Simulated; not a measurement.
# TiC: what Al Kα photoemission sees of the valence band

TiC, cubic, space group Fm3̄m (No. 225); a = 4.328 Å. Calculated with the r²SCAN functional (a plane-wave cutoff of 500 eV and 18 × 18 × 18 k-points); the density of states was taken on 28 × 28 × 28 k-points. Each shell's density of states is weighted with its atomic cross section and broadened (Gaussian of 0.35 eV, Lorentzian of 0.1 eV growing by 0.05 eV per eV of depth).

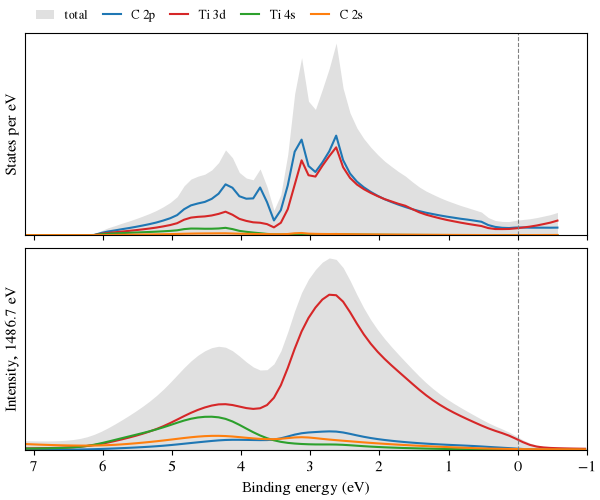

Of the filled states in the plot 54 % are C 2p, but they give 10 % of the intensity that these states yield at 1486.7 eV, since their cross section per electron is small. In the plot the spectrum peaks at 2.7 eV (Ti 3d, 80 %) and 4.3 eV (a mix, Ti 3d first with 44 %). Another strong line lies outside the plot: C 2s at 10.3 eV.

The levels are Kohn–Sham ones, so measured peaks can lie elsewhere, and satellites and background are missing.

Cost of the run (SCF and DOS, r2SCAN, TiC, 2 atoms, k-mesh 18×18×18, cutoff 500 eV, dense mesh 28×28×28): 3.8 s of wall time on 4 threads of Arm Neoverse V2, shared host.
